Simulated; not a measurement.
# How the atoms sit in Ba₅Sn₃

Ba₅Sn₃ in the tetragonal space group I4/mcm, a = 9.040 Å and c = 17.305 Å. The picture shows the structure after relaxing cell and atoms with PBE.

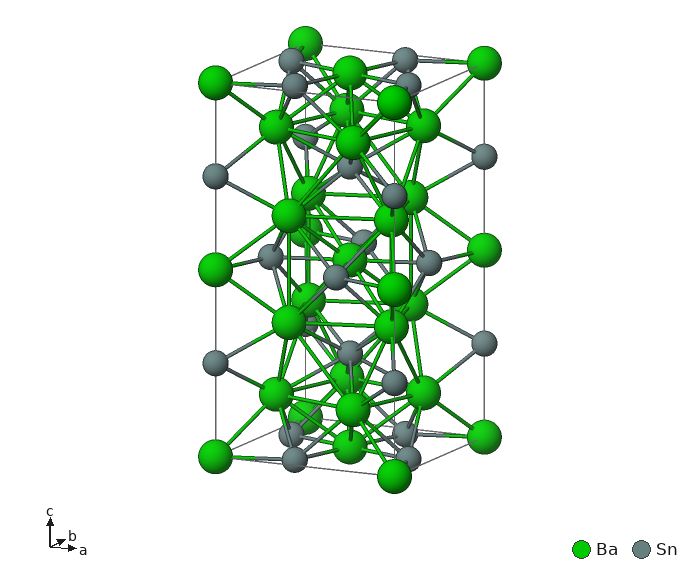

The frame is the conventional cell.

Of the 20 Ba atoms in the cell, 16 have 11 Ba and five Sn neighbours, 3.61–4.94 Å away. The other 4 have eight Ba and four Sn neighbours, four at 3.63 Å and eight at 4.14 Å. Of the 12 Sn atoms in the cell, 4 have eight Ba neighbours, 3.81 Å away. The other 8 have eight Ba and one Sn neighbours, one at 2.95 Å and eight at 3.61–3.68 Å, at the corners of a distorted tricapped trigonal prism.

The conventional cell holds 4 formula units in 1414.3 Å³, which makes a density of 4.90 g/cm³. The run says nothing on whether this crystal structure is the stable one.

Measured cost: 90 s on 4 threads of Intel Xeon 6975P-C (Granite Rapids), shared host (cell relaxation, PBE, Ba5Sn3, 16 atoms, k-mesh 6×6×6, cutoff 420 eV).
